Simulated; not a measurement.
# EuO: how its magnetic order melts

EuO in the cubic space group Fm3̄m, a = 5.144 Å. Exchange couplings were computed with PBEsol+U (a plane-wave cutoff of 420 eV and 10 × 10 × 10 k-points), with U = 6 eV on Eu f, in the ferromagnetic state. A classical Heisenberg model with these couplings (pairs out to 8.1 Å, 512 spins in a periodic cell) was then sampled by Monte Carlo. The order parameter is 1 when all spins follow the pattern of the state that the couplings come from.

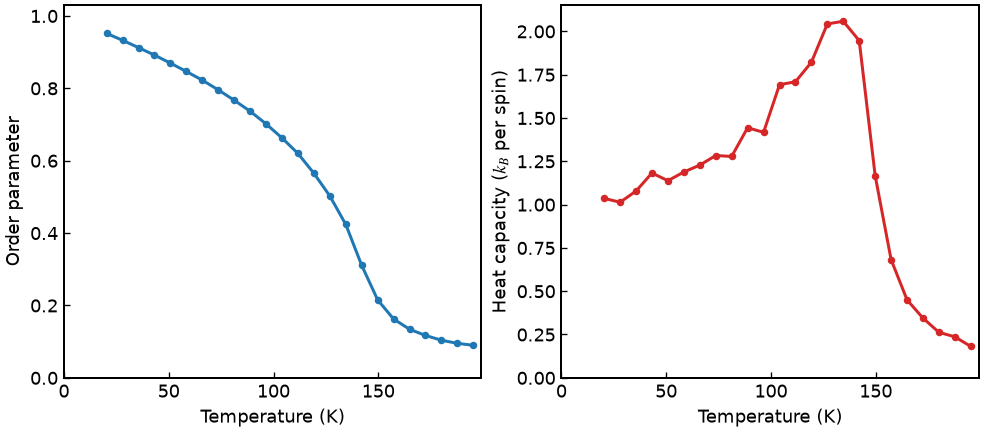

**At what temperature does the order melt in this model?** The heat capacity is highest at 134 K, and the order parameter falls through one half at 127 K.

**Mean-field theory with the same couplings gives 170 K. How far is that from the simulation, and why?** It lies 26 % above the peak. Mean-field theory leaves out fluctuations; the small cell also moves the peak down by a few per cent.

Above the transition the order parameter doesn't drop to zero, because the cell holds only 512 spins. The measured Curie temperature is about 69 K (arXiv:1611.07465); the peak computed here lies 95 % above it.

Run time: 23 s on 4 threads of Intel Xeon 6975P-C (Granite Rapids), shared host (SCF, exchange couplings and bands, from a saved state, PBEsol+U, spin-polarised, EuO, 2 atoms, k-mesh 10×10×10, cutoff 420 eV). The earlier runs whose files it reads are not counted.
